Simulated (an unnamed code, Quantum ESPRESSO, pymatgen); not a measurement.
# How much do settings and programs move the PBEsol cell of HfMo2?

The experiment: a structure determination of HfMo2 (Metallofizika (Akad. Nauk Ukraiskoi SSR, Inst. Metallofiziki) 46 84 1973; from the Crystallography Open Database) gives coordinates of symmetry Fd-3m and, in the standard setting, a = 7.5500 Å; the temperature isn't stated. Of 3 other database entries left by a screen for date, conditions and known doubts (one for each paper, copies merged, outliers from papers on other subjects dropped), 2 agree within 0.3 % on the edges; their volumes differ by -0.2 to +1.1 %. The edges are given to two decimals, so volume errors under about 0.2 % aren't resolved. The calculations give a static lattice, without the thermal and zero-point expansion that the measured cell holds, so a cell somewhat smaller than measured can be the better one. Before PBEsol is judged against this, how far do numerical settings and the program move its result?

Method: plane-wave DFT, scalar-relativistic, without spin-orbit coupling; levels PBEsol, program as each step says, in the unnamed code.

## 1. Set-up

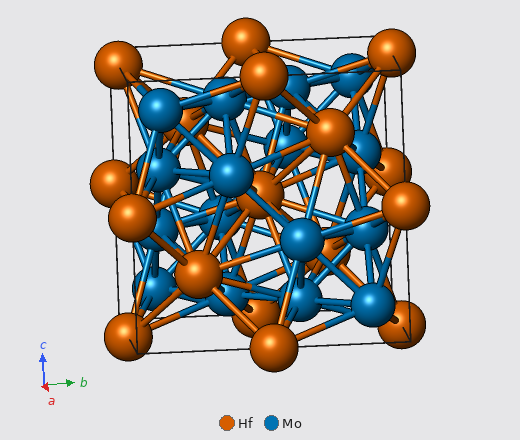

Start, viewed slightly off an axis; hafnium orange, molybdenum blue. This picture shows the conventional cell, with its axes. Some periodic images of atoms are drawn too.

## 2. PBEsol, the base run

The work starts with PBEsol at the base settings of this series. The cutoff is 420 eV.

File input.yaml:

```yaml
crystal:
  lattice:
    - [0.0, 3.775, 3.775]
    - [3.775, 0.0, 3.775]
    - [3.775, 3.775, 0.0]
  atoms:
    - { symbol: Hf, position: [0.0, 0.0, 0.0] }
    - { symbol: Hf, position: [0.25, 0.25, 0.25] }
    - { symbol: Mo, position: [0.625, 0.625, 0.625] }
    - { symbol: Mo, position: [0.125, 0.625, 0.625] }
    - { symbol: Mo, position: [0.625, 0.625, 0.125] }
    - { symbol: Mo, position: [0.625, 0.125, 0.625] }
kpoints:
  mp_grid: { grid: [8, 8, 8] }
scf:
  occupations: { method: fermi_dirac, width: 0.05 }
hamiltonian:
  xc: pbesol
  pseudopotentials: { kind: paw, paw: { folder: soft_1 }, xc_functional: pbe }
relax:
  f_tol: 0.01
  max_steps: 60
  cell: { stress_tol: 0.02 }
output:
  forces: true
  stress: true
  write_density: true
  write_potential: true
  elf: true
  volumetric_format: npy
```

The run is started by

```sh
$ dft run input.yaml --threads 4 --pin off --max-ram 10240MiB --backend cpu --events-out ev --progress --plain --runs-dir out
```

Numbers of over 12 decimals in the logs are rounded to 6 here.

The program printed:

```text
Engine: dft, aarch64-unknown-linux-gnu
Pseudopotentials: kind: paw
Pseudopotential: Hf, paw, valence charge 26, recommended cutoff 420 eV (normal), soft_1/Hf.paw
Pseudopotential: Mo, paw, valence charge 14, recommended cutoff 420 eV (normal), soft_1/Mo.paw
Functional definition: PBEsol
  exchange = pbesol_x
  correlation = pbesol_c
Crystal: 6 atoms, lattice volume = 107.592 Å³
Basis set: ecut = 420 eV, 2085 PW (Γ), exchange–correlation on 72×72×72 points (8 copies of the dense FFT grid, shifted against one another)
Bands: 65, of which v1, the nominal top of the filled ones, is band 54 counted from 1 (53 counted from 0)
Symmetry: 48 space group operations
Space group: Fd-3m (ITA 227), of the structure as read, at distance tolerance 4.8e-5 Å
k-points: 29 of 512
Non-local potential: Hf, projectors of the file, l = 0: 3, l = 1: 2, l = 2: 2, l = 3: 3
Non-local potential: Mo, projectors of the file, l = 0: 3, l = 1: 2, l = 2: 2, l = 3: 1
PAW form: soft (Blöchl's): semilocal exchange-correlation on the pseudo side does not see the compensation charge
PAW frozen core: Hf, regenerated for the run's functional, and the local potential with it (the file was generated under x = pbe(κ = 0.804, μ = 0.219515), c = pbe(β = 0.066725))
PAW frozen core: Mo, regenerated for the run's functional, and the local potential with it (the file was generated under x = pbe(κ = 0.804, μ = 0.219515), c = pbe(β = 0.066725))
PAW one-centre angular grid: Hf, 590 points (default); XC on 64 Gauss nodes
PAW one-centre angular grid: Mo, 590 points (default); XC on 64 Gauss nodes
Initial density: superposition of atomic densities (chi_scale 0.1, normalization cell, long waves kept (reshape's long-wave potential 0.00 eV rms))
Initial wavefunctions: pseudopotential atomic-orbital guess
Functional: x = pbesol(κ = 0.804, μ = 0.123457), c = pbesol(β = 0.046)
SCF iter   1: F=—  HF=-50808.287706 eV  |F-HF|=—  |Δ(HF+E_count)|=         —  Δρ=2.13e-1  dr2=1.39e2  ethr=3.10e-3  ⟨swp⟩=4.9  Hψ=5507  notcnv=0  defer=5
preconditioner: auto → Kerker (q_TF=auto, 2.730 Å⁻¹)  [metal: Δε(μ)=0.029 eV  Ē_g=20.017 eV  σ=0.050 eV  W_gap=0.14  n_scr=26 (ndim 8)  ℏωp=35.1 eV  f_vac=0.000  D(μ)=4.30/eV (n_scr^D=26)]
SCF iter   2: F=—  HF=-50794.208946 eV  |F-HF|=—  |Δ(HF+E_count)|=    1.41e1  Δρ=1.15e-1  dr2=3.96e1  ethr=3.10e-3  ⟨swp⟩=3.0  Hψ=4096  notcnv=0  defer=66
SCF iter   3: F=—  HF=-50789.167394 eV  |F-HF|=—  |Δ(HF+E_count)|=    5.04e0  Δρ=2.21e-2  dr2=6.88e-1  ethr=3.10e-3  ⟨swp⟩=3.3  Hψ=4682  notcnv=0  defer=50
SCF iter   4: F=—  HF=-50788.570244 eV  |F-HF|=—  |Δ(HF+E_count)|=   5.97e-1  Δρ=1.44e-2  dr2=1.63e-1  ethr=6.37e-4  ⟨swp⟩=2.2  Hψ=4014  notcnv=0  defer=46
SCF iter   5: F=—  HF=-50788.553244 eV  |F-HF|=—  |Δ(HF+E_count)|=   1.70e-2  Δρ=3.19e-3  dr2=1.58e-2  ethr=1.50e-4  ⟨swp⟩=2.2  Hψ=3519  notcnv=0  defer=46
SCF iter   6: F=—  HF=-50788.549833 eV  |F-HF|=—  |Δ(HF+E_count)|=   3.41e-3  Δρ=1.15e-3  dr2=9.06e-4  ethr=1.47e-5  ⟨swp⟩=2.1  Hψ=3430  notcnv=0  defer=46
SCF iter   7: F=—  HF=-50788.549578 eV  |F-HF|=—  |Δ(HF+E_count)|=   2.55e-4  Δρ=1.65e-4  dr2=2.46e-5  ethr=8.39e-7  ⟨swp⟩=2.1  Hψ=2718  notcnv=0  defer=46
SCF iter   8: F=—  HF=-50788.549603 eV  |F-HF|=—  |Δ(HF+E_count)|=   2.45e-5  Δρ=1.02e-4  dr2=1.20e-5  ethr=2.28e-8  ⟨swp⟩=2.5  Hψ=3495  notcnv=0  defer=46
SCF iter   9: F=—  HF=-50788.549598 eV  |F-HF|=—  |Δ(HF+E_count)|=   4.74e-6  Δρ=3.44e-5  dr2=1.28e-6  ethr=1.11e-8  ⟨swp⟩=2.0  Hψ=2685  notcnv=0  defer=46
SCF iter  10: F=-50788.549597 eV  HF=-50788.549597 eV  |F-HF|=4.86e-9  |Δ(HF+E_count)|=   4.51e-7  Δρ=3.57e-6  dr2=1.04e-8  ethr=9.26e-11  ⟨swp⟩=8.0  Hψ=14843  notcnv=0
SCF 1 converged in 10 iterations: F = -50788.549597 eV  dr2 = 1.04e-8
  greatest PAW one-centre occupation: 0.999 electrons in one spin orbital (limit 2), on the Mo atom at site 5 (counted from 0), in its partial waves of l = 0
relax step   1: F+E_penalty+E_count = -50788.54959735 eV  Δ(F+E_penalty+E_count) = +0.000e0 eV  max|allowed force component| = 9.252e-18 eV/Å  Δτ_max = 0.0000 Å  P = -4.675 GPa  Ω = 107.592 Å³  (10 SCF iters, dr2 threshold 1.00e-7 eV, accepted)
[...]
relax step   2: F+E_penalty+E_count = -50788.44485414 eV  Δ(F+E_penalty+E_count) = +1.047e-1 eV  max|allowed force component| = 2.005e-17 eV/Å  Δτ_max = 0.0000 Å  P = +10.342 GPa  Ω = 100.540 Å³  energy of the carried Pulay correction = +1.585e-3 eV  (7 SCF iters, dr2 threshold 6.00e-7 eV, rejected (line search))
[...]
relax step   3: F+E_penalty+E_count = -50788.58651742 eV  Δ(F+E_penalty+E_count) = -3.692e-2 eV  max|allowed force component| = 5.744e-17 eV/Å  Δτ_max = 0.0000 Å  P = -0.320 GPa  Ω = 105.293 Å³  energy of the carried Pulay correction = +5.051e-4 eV  (10 SCF iters, accepted)
[...]
relax step   4: F+E_penalty+E_count = -50788.58671325 eV  Δ(F+E_penalty+E_count) = -1.958e-4 eV  max|allowed force component| = 3.778e-17 eV/Å  Δτ_max = 0.0000 Å  P = +0.011 GPa  Ω = 105.128 Å³  energy of the carried Pulay correction = +5.418e-4 eV  (6 SCF iters, dr2 threshold 2.56e-7 eV, accepted)
[...]
relax step   5: F+E_penalty+E_count = -50788.58616904 eV  Δ(F+E_penalty+E_count) = +5.442e-4 eV  max|allowed force component| = 3.392e-17 eV/Å  Δτ_max = 0.0000 Å  P = +0.012 GPa  Ω = 105.128 Å³  stress off target by 1.20e-2 GPa  SCF on the basis re-selected at this cell (its energy is not comparable with the rows above)  (6 SCF iters)
basis re-selected at this cell: Δ(F+E_penalty+E_count) = +5.442e-4 eV, ΔP = +0.001 GPa vs the last step (what re-selecting the basis moved, of the pressure what is left beyond the Pulay correction that the steps carried, after the strain that the cell walked since its last selection, with what the two solves' SCF thresholds leave and, on support functions, any second-order correction that the steps lacked; it is no m [...]
SCF converged after 6 iterations
Free energy (F): -50788.586169 eV
Harris-Foulkes:  -50788.586169 eV  (|F-HF|=1.46e-11)
Internal energy: -50788.570111 eV  (E = F + TS)
E sigma→0 (E₀):  -50788.578140 eV
Entropy (-TS):   -0.016058 eV (-2.676 meV/atom)
Fermi energy:    19.752459 eV
--- Per-component energies (eV) ---
  E_band       = -185.241234
  E_kinetic    = 2508.921343
  E_local      = -15920.942053  (includes V_loc(G=0)·N_el)
  E_nonlocal   = 734.302450
  E_hartree    = 7324.350903
  E_xc         = -1230.788509
  E_vxc        = -1387.073199  (∫ρ·V_xc dr)
  E_paw        = -27770.536777  (= ΣΔE_a)
  E_vpaw       = -769.152094  (= ΣTr[D̂ρ^β])
  E_aug_tail   = 0.000393  (compensation charges beyond the density's cutoff)
  E_ewald      = -16437.217172
  E_core_change = 3.339312  (= ΣΔE_core)
  E_smearing   = -0.016058  (= −TS)
  E_closure    = 0.000000  (closes the sum)
  Σ components = -50788.586169   (vs F -50788.586169, Δ=0.00e0)
--- Forces (eV/Å), atoms counted from 1 ---
  atom   1  Hf    -0.00000000    -0.00000000    -0.00000000
  atom   2  Hf     0.00000000     0.00000000    -0.00000000
  atom   3  Mo     0.00000000    -0.00000000    -0.00000000
  atom   4  Mo     0.00000000    -0.00000000     0.00000000
  atom   5  Mo     0.00000000    -0.00000000    -0.00000000
  atom   6  Mo     0.00000000    -0.00000000    -0.00000000
  max |Σ_I F_I| component: 1.39e-17 eV/Å
--- Stress (GPa, compression-positive) ---
        0.012010       0.000000       0.000000
        0.000000       0.012010       0.000000
        0.000000       0.000000       0.012010
  P = ⅓ Tr σ = 0.0120 GPa (0.120 kbar)
--- Band table (eV; the first three rows and the last of 29) ---
  k-point 0: bands = [... 50 lower, 20.1588, 20.1588, 20.1588, 20.6533, 20.6533, 20.6533, 21.1924, 21.1924, ... 7 higher]
  k-point 1: bands = [... 50 lower, 19.7779, 19.9329, 19.9329, 20.6766, 20.7079, 20.7079, 21.1793, 21.1793, ... 7 higher]
  k-point 2: bands = [... 50 lower, 19.1052, 19.4642, 19.4642, 20.5391, 20.7781, 20.7781, 21.1305, 21.1305, ... 7 higher]
  k-point 28: bands = [... 50 lower, 18.7752, 18.7752, 18.8374, 18.8374, 19.5400, 19.5400, 20.3841, 20.3841, ... 7 higher]
--- Relaxed structure (4 steps of the walk, 3 accepted, 1 SCFs on fresh bases) ---
  F+E_penalty+E_count = -50788.58616904 eV   max|allowed force component| = 3.392e-17 eV/Å   (the final SCF, on the basis selected at the relaxed cell)
  cell:  # Å, volume = 105.1278 Å³
    - [0, 3.745955, 3.745955]
    - [3.745955, 0, 3.745955]
    - [3.745955, 3.745955, 0]
  atoms:
    - { symbol: Hf, position: [0, 0, 0] }
    - { symbol: Hf, position: [0.25, 0.25, 0.25] }
    - { symbol: Mo, position: [0.625, 0.625, 0.625] }
    - { symbol: Mo, position: [0.125, 0.625, 0.625] }
    - { symbol: Mo, position: [0.625, 0.625, 0.125] }
    - { symbol: Mo, position: [0.625, 0.125, 0.625] }
```

Wall time 16 s (4 threads of Arm Neoverse V2, shared host); peak memory 0.58 GiB.

The PAW files were generated with PBE; the program regenerates their frozen core and local potential for this functional.

The steps of the relaxation:

```csv
step,energy less that of the first step (eV),largest force component (eV/Å),pressure (GPa),volume (Å³)
1,0.0000,0.0000,-4.68,107.59
2,0.1047,0.0000,10.34,100.54
3,-0.0369,0.0000,-0.32,105.29
4,-0.0371,0.0000,0.01,105.13
5*,-0.0366,0.0000,0.01,105.13
```

Relaxation steps marked * repeat the geometry before them on a plane-wave basis chosen anew for their cell, so energy and pressure can jump there. Relaxation step 2 was tried and not accepted.

The run keeps the 48 symmetry operations that it works with, so distortions that break them were not tested.

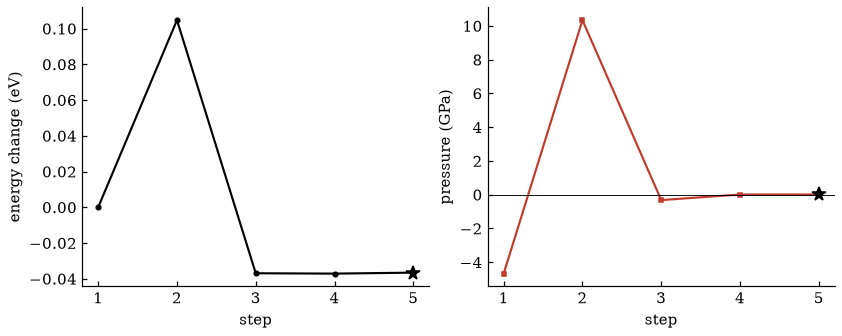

Energy and pressure along the relaxation. Stars mark steps on a basis chosen anew.

| conventional cell, symmetrised | before | after | change |
| --- | --- | --- | --- |
| a (Å) | 7.550 | 7.492 | -0.8 % |
| b (Å) | 7.550 | 7.492 | -0.8 % |
| c (Å) | 7.550 | 7.492 | -0.8 % |
| volume (Å³/atom) | 17.93 | 17.52 | -2.3 % |

The relaxed structure:

```xyz
6
Lattice="0.0000 3.7460 3.7460 3.7460 0.0000 3.7460 3.7460 3.7460 0.0000" Properties=species:S:1:pos:R:3 pbc="T T T"
Hf    0.0000    0.0000    0.0000
Hf    1.8730    1.8730    1.8730
Mo    4.6824    4.6824    4.6824
Mo    4.6824    2.8095    2.8095
Mo    2.8095    2.8095    4.6824
Mo    2.8095    4.6824    2.8095
```

Conventional cell: a = 7.4919 Å (-0.77 %); volume 17.521 Å³ an atom.

PBEsol: volume error -2.3 %.

## 3. PBEsol, k-mesh 4×4×4

This run takes the base input with another k-mesh, to see whether the cell has converged in Brillouin-zone sampling.

Changes to input.yaml since step 2:

```diff
@@ -13,3 +13,3 @@
 kpoints:
-  mp_grid: { grid: [8, 8, 8] }
+  mp_grid: { grid: [4, 4, 4] }
 scf:
@@ -26,5 +26 @@
   stress: true
-  write_density: true
-  write_potential: true
-  elf: true
-  volumetric_format: npy
```

The program printed:

```text
[...]
Crystal: 6 atoms, lattice volume = 107.592 Å³
Basis set: ecut = 420 eV, 2085 PW (Γ), exchange–correlation on 72×72×72 points (8 copies of the dense FFT grid, shifted against one another)
Bands: 65, of which v1, the nominal top of the filled ones, is band 54 counted from 1 (53 counted from 0)
Symmetry: 48 space group operations
[...]
k-points: 8 of 64
[...]
cell:  # Å, volume = 105.2755 Å³
    - [0, 3.747708, 3.747708]
    - [3.747708, 0, 3.747708]
    - [3.747708, 3.747708, 0]
  atoms:
    - { symbol: Hf, position: [0, 0, 0] }
    - { symbol: Hf, position: [0.25, 0.25, 0.25] }
    - { symbol: Mo, position: [0.625, 0.625, 0.625] }
    - { symbol: Mo, position: [0.125000, 0.625, 0.625] }
    - { symbol: Mo, position: [0.625, 0.625, 0.125000] }
    - { symbol: Mo, position: [0.625, 0.125000, 0.625] }
[key lines of the parts left out:]
SCF converged after 6 iterations
Free energy (F): -50788.660972 eV
Fermi energy:    19.710757 eV
P = ⅓ Tr σ = 0.0096 GPa (0.096 kbar)
```

The job ended after 4.8 s (4 threads; peak memory 0.48 GiB; 16 s of CPU time).

Conventional cell: a = 7.4954 Å (-0.72 %); volume 17.546 Å³ an atom.

PBEsol, k-mesh 4×4×4: volume error -2.2 %, against -2.3 % for PBEsol; the edges move by 0.05 % at most.

## 4. PBEsol, k-mesh 6×6×6

This run takes the base input with another k-mesh, to see whether the cell has converged in Brillouin-zone sampling.

Changes to input.yaml since step 3:

```diff
@@ -13,3 +13,3 @@
 kpoints:
-  mp_grid: { grid: [4, 4, 4] }
+  mp_grid: { grid: [6, 6, 6] }
 scf:
```

The program printed:

```text
[...]
Crystal: 6 atoms, lattice volume = 107.592 Å³
Basis set: ecut = 420 eV, 2085 PW (Γ), exchange–correlation on 72×72×72 points (8 copies of the dense FFT grid, shifted against one another)
Bands: 65, of which v1, the nominal top of the filled ones, is band 54 counted from 1 (53 counted from 0)
Symmetry: 48 space group operations
[...]
k-points: 16 of 216
[...]
cell:  # Å, volume = 105.1140 Å³
    - [0, 3.745790, 3.745790]
    - [3.745790, 0, 3.745790]
    - [3.745790, 3.745790, 0]
  atoms:
    - { symbol: Hf, position: [0, 0, 0] }
    - { symbol: Hf, position: [0.250000, 0.250000, 0.250000] }
    - { symbol: Mo, position: [0.625, 0.625, 0.625] }
    - { symbol: Mo, position: [0.125000, 0.625, 0.625] }
    - { symbol: Mo, position: [0.625, 0.625, 0.125000] }
    - { symbol: Mo, position: [0.625, 0.125000, 0.625] }
[key lines of the parts left out:]
SCF converged after 6 iterations
Free energy (F): -50788.580843 eV
Fermi energy:    19.741668 eV
P = ⅓ Tr σ = 0.0121 GPa (0.121 kbar)
```

It took 8.5 s on 4 threads; peak memory 0.52 GiB.

Conventional cell: a = 7.4916 Å (-0.77 %); volume 17.519 Å³ an atom.

PBEsol, k-mesh 6×6×6: volume error -2.3 %, against -2.3 % for PBEsol; the edges move by 0.00 % at most.

## 5. PBEsol, cutoff 600 eV

This run takes the base input with another plane-wave cutoff. Stress converges more slowly with the basis than energy does, so cells feel a low cutoff first.

Changes to input.yaml since step 4:

```diff
@@ -13,3 +13,3 @@
 kpoints:
-  mp_grid: { grid: [6, 6, 6] }
+  mp_grid: { grid: [8, 8, 8] }
 scf:
@@ -26 +26,3 @@
   stress: true
+basis:
+  ecutwfc: 600
```

The program printed:

```text
[...]
Crystal: 6 atoms, lattice volume = 107.592 Å³
Basis set: ecut = 600 eV, 3647 PW (Γ), exchange–correlation on 90×90×90 points (8 copies of the dense FFT grid, shifted against one another)
Bands: 65, of which v1, the nominal top of the filled ones, is band 54 counted from 1 (53 counted from 0)
Symmetry: 48 space group operations
[...]
k-points: 29 of 512
[...]
cell:  # Å, volume = 105.1224 Å³
    - [0, 3.745891, 3.745891]
    - [3.745891, 0, 3.745891]
    - [3.745891, 3.745891, 0]
  atoms:
    - { symbol: Hf, position: [0, 0, 0] }
    - { symbol: Hf, position: [0.25, 0.25, 0.25] }
    - { symbol: Mo, position: [0.625000, 0.625000, 0.625000] }
    - { symbol: Mo, position: [0.125000, 0.625000, 0.625] }
    - { symbol: Mo, position: [0.625000, 0.625000, 0.125000] }
    - { symbol: Mo, position: [0.625000, 0.125000, 0.625] }
[key lines of the parts left out:]
SCF converged after 10 iterations
Free energy (F): -50788.591319 eV
Fermi energy:    19.753231 eV
P = ⅓ Tr σ = 0.0116 GPa (0.116 kbar)
```

The job ended after 22 s (4 threads; peak memory 0.74 GiB; 84 s of CPU time).

Conventional cell: a = 7.4918 Å (-0.77 %); volume 17.520 Å³ an atom.

PBEsol, cutoff 600 eV: volume error -2.3 %, against -2.3 % for PBEsol; the edges move by 0.00 % at most.

[end of part 1 of 2]

[Logs are printed without paths, hosts, clocks, repeated set-up lines and the standing remarks that a program may print on its own settings, such as how far it seeks lower states.]

[Hosts, paths, dates, database ids (printed as entryN), source tags and the programs' standing remarks are cut or masked in the printed files.]

[Quantum ESPRESSO's closing line is left out.]

[This study's Quantum ESPRESSO runs used version 7.5.]
